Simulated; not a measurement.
# Thermal expansion of CaO

Lime (CaO), cubic, space group Fm3̄m (No. 225), a = 4.795 Å. Computed with r²SCAN phonons from the program in the quasi-harmonic approximation.

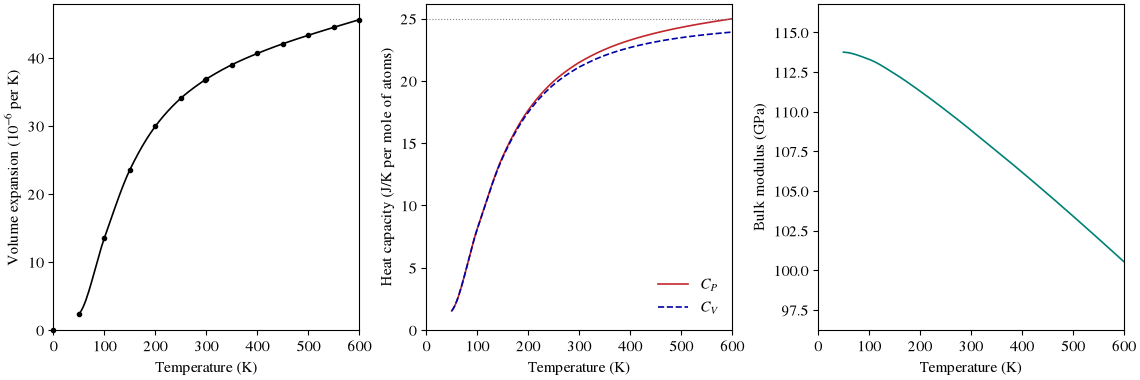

At 300 K the volume grows by 36.9 × 10⁻⁶ per kelvin, which is 12.3 × 10⁻⁶ for a length. At 600 K the heat capacity at constant pressure exceeds that at constant volume by 1.1 J/K per mole of atoms. The bulk modulus falls from 114 GPa near 0 K to 101 GPa at 600 K. These are quasi-harmonic values: phonons at several volumes, no other anharmonic effects.

Run time: 40 min on 4 threads of Arm Neoverse V1, shared host (DFPT phonons and thermal expansion, r2SCAN, CaO, 2 atoms, k-mesh 8×8×8, cutoff 580 eV, q-mesh 4×4×4).
